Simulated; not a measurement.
# C₄H₈O₄Sn: a spread of methods and bases

Aim: run C₄H₈O₄Sn under a spread of inputs, and see what each costs and gives.

The runs use an electronic-structure code, Gaussian basis; the settings change from run to run.

1 further run of the same task is left out (for a known fault of the program). Runs told in other sessions of the task aren't counted.

### 1 The relaxed structure

An earlier PBE0-D4 in a triple-zeta def2 set relaxation fixed the geometry. Sn takes a core potential in def2 sets; no spin-orbit term is included.

SMILES `CC(=O)[O][SnH2][O]C(C)=O`, 17 atoms, charge 0, spin multiplicity 1.

Atoms are counted from 1 here; the program's logs count them from 0.

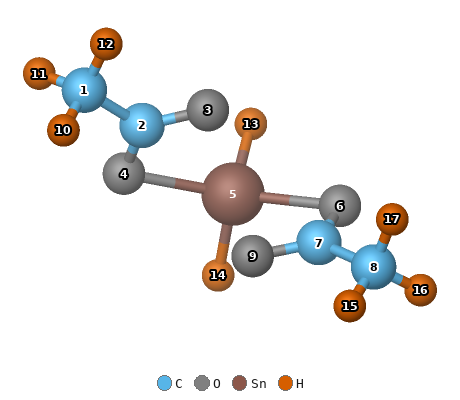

The geometry (carbon blue, oxygen grey, tin brown, hydrogen orange); atoms are numbered from 1 in the order of the file.

### 2 BCCD(T)/def2-SVP

Input file in.yaml:

```yaml
crystal:
  periodic: [false, false, false]
  atoms:
    - {symbol: C, position_ang: [2.365315, -0.623818, -2.147261]}
    - {symbol: C, position_ang: [1.118449, -0.015091, -1.603978]}
    - {symbol: O, position_ang: [0.151467, -0.707024, -1.220828]}
    - {symbol: O, position_ang: [1.036234, 1.257467, -1.511287]}
    - {symbol: Sn, position_ang: [-0.930941, 1.238400, -0.668654]}
    - {symbol: O, position_ang: [-2.090804, 0.143131, 0.759199]}
    - {symbol: C, position_ang: [-1.133727, 0.029731, 1.598950]}
    - {symbol: C, position_ang: [-1.368382, -0.706068, 2.873252]}
    - {symbol: O, position_ang: [-0.025146, 0.530971, 1.314362]}
    - {symbol: H, position_ang: [3.161191, -0.488969, -1.410825]}
    - {symbol: H, position_ang: [2.668329, -0.102657, -3.055516]}
    - {symbol: H, position_ang: [2.224033, -1.684691, -2.337918]}
    - {symbol: H, position_ang: [-1.944235, 1.009819, -2.022754]}
    - {symbol: H, position_ang: [-0.940303, 2.829457, -0.051260]}
    - {symbol: H, position_ang: [-0.541606, -0.554213, 3.562487]}
    - {symbol: H, position_ang: [-2.310095, -0.386469, 3.319383]}
    - {symbol: H, position_ang: [-1.458778, -1.770178, 2.642847]}
basis:
  gaussian: {orbitals: def2-SVP}
hamiltonian: {xc: {name: HF}}
correlation: {method: bccd_t}
```

On the command line:

```
$ dft run in.yaml --threads 5 --pin off --events-out ev --progress --plain --max-ram 66560MiB --backend cuda --devices 0, --max-vram 37GiB
```

Output:

```text
Functional definition: HF
  name "HF"
  cite "Fock, Z. Phys. 61, 126 (1930) doi:10.1007/BF01340294"
  parent pbe
  exchange = exact_x
  correlation = 0
1853 factors; integrals over basis functions are off by at most 1.2e-3 eV
mean field evaluation 1: about -18187.5813 eV, gradient 5.8e1 eV
mean field evaluation 2: about -18187.8613 eV, gradient 5.9e1 eV
mean field evaluation 4: about -18194.8285 eV, gradient 4.8e0 eV
mean field evaluation 8: about -18194.9230 eV, gradient 1.5e-1 eV
mean field evaluation 16: about -18192.5743 eV, gradient 3.4e1 eV
mean field -18194.92302663 eV, -668.6510882668 hartree, gradient 1.8e-6 eV, S^2 0.000000; 0 other end points of the search recorded, 0 dependent functions left out
12 core orbitals not correlated: weight in the atoms' cores, before any rotation towards them, 1.000 or more for the frozen orbitals, at most 0.000 for the correlated occupied ones
reference -18194.92302663 eV, -668.6510882668 hartree; 31, 31 occupied and 135, 135 virtual orbitals, 1853 factors
second order -37.63346202 eV of doubles, -0.00000000 eV of singles
cycle   1  -37.63328126 eV  change    1.8e-4 eV  update   1.8e-1
cycle   2  -38.72037289 eV  change    -1.1e0 eV  update   5.9e-2
cycle   3  -39.00420910 eV  change   -2.8e-1 eV  update   3.2e-2
cycle   4  -38.96427605 eV  change    4.0e-2 eV  update   9.2e-3
cycle   5  -38.94645070 eV  change    1.8e-2 eV  update   3.3e-3
cycle   6  -38.94607082 eV  change    3.8e-4 eV  update   1.0e-3
cycle   7  -38.94571675 eV  change    3.5e-4 eV  update   4.3e-4
cycle   8  -38.94533996 eV  change    3.8e-4 eV  update   1.3e-4
cycle   9  -38.94529679 eV  change    4.3e-5 eV  update   4.1e-5
perturbative correction -1.42728274 eV, -0.0524516733 hartree
Total energy: -18235.29560616 eV, -670.1347531992 hartree
```

Run time: 7.5 s. Hardware: 1 × H100 (card shared with other runs) with 5 threads of AMD EPYC 7R13, shared host.

### 3 revPBE0/x2c-TZVPPall

Options: relativity set to none.

in.yaml: that of step 2 with these lines changed.

```diff
@@ -21,4 +21,3 @@
 basis:
-  gaussian: {orbitals: def2-SVP}
-hamiltonian: {xc: {name: HF}}
-correlation: {method: bccd_t}
+  gaussian: {orbitals: x2c-TZVPPall}
+hamiltonian: {xc: {name: revPBE0}, pseudopotentials: {relativity: none}}
```

The command is unchanged.

Output (excerpt; [...] marks lines left out):

```text
Functional definition: revPBE0
  name "revPBE0"
  cite "Zhang & Yang, Phys. Rev. Lett. 80, 890 (1998) doi:10.1103/PhysRevLett.80.890"
  cite "Adamo & Barone, J. Chem. Phys. 110, 6158 (1999) doi:10.1063/1.478522"
  cite "Perdew, Burke & Ernzerhof, Phys. Rev. Lett. 77, 3865 (1996) doi:10.1103/PhysRevLett.77.3865"
[...]
2464 factors; their error is unknown
[...]
mean field -173230.98905169 eV, -6366.1214274681 hartree, gradient 5.8e-5 eV, S^2 0.000000; 0 other end points of the search recorded, 0 dependent functions left out
reference -173230.98910262 eV, -6366.1214293395 hartree; 57, 57 occupied and 363, 363 virtual orbitals, 2464 factors
WARN: the results are in doubt because the basis set is contracted for relativity, which is off
Total energy: -173230.98910262 eV, -6366.1214293395 hartree
In doubt: the basis set is contracted for relativity, which is off
```

Run time: 7.5 s. Hardware: 1 × H100 (card shared with other runs) with 5 threads of AMD EPYC 7R13, shared host.

### 4 B3LYP5/def2-mTZVPP

This run has charge -1, multiplicity 2, the search for lower states set to off.

in.yaml: that of step 3 with these lines changed.

```diff
@@ -21,3 +21,6 @@
 basis:
-  gaussian: {orbitals: x2c-TZVPPall}
-hamiltonian: {xc: {name: revPBE0}, pseudopotentials: {relativity: none}}
+  gaussian: {orbitals: def2-mTZVPP}
+total_charge: -1
+magnetization: {spin_polarized: true, initial_magnetization: 1}
+hamiltonian: {xc: {name: B3LYP5}}
+scf: {lower_state_search: off}
```

On the command line:

```
$ dft run in.yaml --threads 5 --pin off --events-out ev --progress --plain --max-ram 66560MiB --backend cpu
```

Output (excerpt; [...] marks lines left out):

```text
Functional definition: B3LYP5
  name "B3LYP5"
  cite "Stephens, Devlin, Chabalowski & Frisch, J. Phys. Chem. 98, 11623 (1994) doi:10.1021/j100096a001"
  cite "Becke, Phys. Rev. A 38, 3098 (1988) doi:10.1103/PhysRevA.38.3098"
  cite "Lee, Yang & Parr, Phys. Rev. B 37, 785 (1988) doi:10.1103/PhysRevB.37.785"
  cite "Vosko, Wilk & Nusair, Can. J. Phys. 58, 1200 (1980) doi:10.1139/p80-159"
[...]
2195 factors; their error is unknown
[...]
mean field -18296.66979180 eV, -672.3902129203 hartree, gradient 5.7e-6 eV, S^2 0.751275; 0 other end points of the search recorded, 0 dependent functions left out
reference -18296.67014273 eV, -672.3902258170 hartree; 44, 43 occupied and 204, 205 virtual orbitals, 2195 factors
Total energy: -18296.67014273 eV, -672.3902258170 hartree
Checks for a lower state left out: stability, starts, cluster_reference, orbital_swaps, neighbouring_geometries, increment
```

It took 10 s on 5 threads of AMD EPYC 7R13, shared host; peak memory 1.2 GiB.

⟨S²⟩ 0.751.

### 5 rPW86-PBE/def2-TZVPP

in.yaml: that of step 4 with these lines changed.

```diff
@@ -21,6 +21,4 @@
 basis:
-  gaussian: {orbitals: def2-mTZVPP}
-total_charge: -1
-magnetization: {spin_polarized: true, initial_magnetization: 1}
-hamiltonian: {xc: {name: B3LYP5}}
-scf: {lower_state_search: off}
+  gaussian: {orbitals: def2-TZVPP}
+hamiltonian: {xc: {name: rPW86-PBE}}
+output: {forces: true}
```

On the command line:

```
$ dft run in.yaml --threads 5 --pin off --events-out ev --progress --plain --max-ram 66560MiB --backend cuda --devices 0, --max-vram 37GiB
```

Output:

```text
Functional definition: rPW86-PBE
  name "rPW86-PBE"
  cite "Murray, Lee & Langreth, J. Chem. Theory Comput. 5, 2754 (2009) doi:10.1021/ct900365q"
  cite "Perdew, Burke & Ernzerhof, Phys. Rev. Lett. 77, 3865 (1996) doi:10.1103/PhysRevLett.77.3865"
  parent pbe
  exchange = rpw86_x
  correlation = pbe_c
2184 factors; their error is unknown
mean field evaluation 1: about -18311.3179 eV, gradient 1.2e2 eV
mean field evaluation 2: about -18243.6349 eV, gradient 2.1e2 eV
mean field evaluation 4: about -18335.3080 eV, gradient 1.7e1 eV
mean field evaluation 8: about -18335.8818 eV, gradient 4.9e-1 eV
mean field evaluation 16: about -18335.8377 eV, gradient 1.3e-2 eV
mean field -18335.83774745 eV, -673.8296087417 hartree, gradient 2.4e-5 eV, S^2 0.000000; 0 other end points of the search recorded, 0 dependent functions left out
the calculation of the forces begins
reference -18335.83790914 eV, -673.8296146834 hartree; 43, 43 occupied and 367, 367 virtual orbitals, 2184 factors
Total energy: -18335.83790914 eV, -673.8296146834 hartree
Atom 0 at     2.365315    -0.623818    -2.147261 Å, force     0.216627    -0.098108    -0.086250 eV/Å
Atom 1 at     1.118449    -0.015091    -1.603978 Å, force     0.664221    -0.260568    -0.330679 eV/Å
Atom 2 at     0.151467    -0.707024    -1.220828 Å, force    -0.745034    -1.082461     0.249707 eV/Å
Atom 3 at     1.036234     1.257467    -1.511287 Å, force     0.517717     1.154372    -0.183893 eV/Å
Atom 4 at    -0.930941     1.238400    -0.668654 Å, force    -0.435430     0.579056    -0.314448 eV/Å
Atom 5 at    -2.090804     0.143131     0.759199 Å, force    -1.221927    -0.221244    -0.323572 eV/Å
Atom 6 at    -1.133727     0.029731     1.598950 Å, force    -0.187692    -0.359998     0.673638 eV/Å
Atom 7 at    -1.368382    -0.706068     2.873252 Å, force    -0.044240    -0.127005     0.211049 eV/Å
Atom 8 at    -0.025146     0.530971     1.314362 Å, force     1.276566     0.367755     0.134032 eV/Å
Atom 9 at     3.161191    -0.488969    -1.410825 Å, force     0.111417    -0.010980     0.045543 eV/Å
Atom 10 at     2.668329    -0.102657    -3.055516 Å, force     0.062022     0.025228    -0.098532 eV/Å
Atom 11 at     2.224033    -1.684691    -2.337918 Å, force     0.020489    -0.107502    -0.033378 eV/Å
Atom 12 at    -1.944235     1.009819    -2.022754 Å, force    -0.182283    -0.015250    -0.222739 eV/Å
Atom 13 at    -0.940303     2.829457    -0.051260 Å, force    -0.012978     0.276378     0.081418 eV/Å
Atom 14 at    -0.541606    -0.554213     3.562487 Å, force     0.066518    -0.005574     0.095869 eV/Å
Atom 15 at    -2.310095    -0.386469     3.319383 Å, force    -0.091572     0.009222     0.080640 eV/Å
Atom 16 at    -1.458778    -1.770178     2.642847 Å, force    -0.014420    -0.123320     0.021598 eV/Å
Dipole moment:     0.142814    -0.189406     0.103730 e Å
```

Wall time 8.5 s (1 × H100 (card shared with other runs) with 5 threads of AMD EPYC 7R13, shared host); peak host memory 0.98 GiB.

Largest force 1.338 eV/Å, dipole 1.24 D.

### 6 wB97M-V/def2-SVP

Options: high accuracy.

in.yaml: that of step 5 with these lines changed.

```diff
@@ -21,4 +21,5 @@
 basis:
-  gaussian: {orbitals: def2-TZVPP}
-hamiltonian: {xc: {name: rPW86-PBE}}
+  gaussian: {orbitals: def2-SVP}
+hamiltonian: {xc: {name: wB97M-V}}
+accuracy: high
 output: {forces: true}
```

On the command line:

```
$ dft run in.yaml --threads 5 --pin off --events-out ev --progress --plain --max-ram 66560MiB --backend cpu
```

Output (excerpt; [...] marks lines left out):

```text
Functional definition: wB97M-V
  name "wB97M-V"
  cite "Mardirossian & Head-Gordon, J. Chem. Phys. 144, 214110 (2016) doi:10.1063/1.4952647"
  cite "Becke, J. Chem. Phys. 107, 8554 (1997) doi:10.1063/1.475007"
  cite "Vydrov & Van Voorhis, J. Chem. Phys. 133, 244103 (2010) doi:10.1063/1.3521275"
  # Of w^i u^j: cxij and so on, Table III.
[...]
  gx(w, u) = 1 - cx + cx01*u + cx10*w
  gss(w, u) = css00 + css04*u^4 + css10*w + css20*w^2 + css43*w^4*u^3
  gos(w, u) = cos00 + cos10*w + (cos20 + cos21*u)*w^2 + (cos60 + cos61*u)*w^6
[...]
      + integral(e_c_pw_mod_opposite_spin*gos(b97_w_opposite, b97_u_opposite)) + vv10(b, c)
4437 factors; integrals over basis functions are off by at most 7.5e-8 eV
632 factors; integrals over basis functions are off by at most 2.6e-9 eV
[...]
Atom 7 at    -1.368382    -0.706068     2.873252 Å, force     0.008591     0.005118    -0.010950 eV/Å
Atom 8 at    -0.025146     0.530971     1.314362 Å, force     0.191380     0.020975    -0.039242 eV/Å
Atom 9 at     3.161191    -0.488969    -1.410825 Å, force     0.169704     0.034429     0.153612 eV/Å
Atom 10 at     2.668329    -0.102657    -3.055516 Å, force     0.064488     0.128300    -0.196443 eV/Å
Atom 11 at     2.224033    -1.684691    -2.337918 Å, force    -0.043180    -0.253315    -0.040732 eV/Å
Atom 12 at    -1.944235     1.009819    -2.022754 Å, force     0.025693     0.004924     0.012467 eV/Å
Atom 13 at    -0.940303     2.829457    -0.051260 Å, force    -0.008316    -0.027103    -0.000581 eV/Å
Atom 14 at    -0.541606    -0.554213     3.562487 Å, force     0.205778     0.040036     0.158119 eV/Å
Atom 15 at    -2.310095    -0.386469     3.319383 Å, force    -0.219550     0.071664     0.088171 eV/Å
Atom 16 at    -1.458778    -1.770178     2.642847 Å, force    -0.025488    -0.230982    -0.052689 eV/Å
Dipole moment:     0.130943    -0.173793     0.095119 e Å
```

Run time: 49 s. Hardware: 5 threads of AMD EPYC 7R13, shared host; peak memory 2 GiB.

Largest force 0.683 eV/Å, dipole 1.14 D.

(Continued in part 2 of 2.)
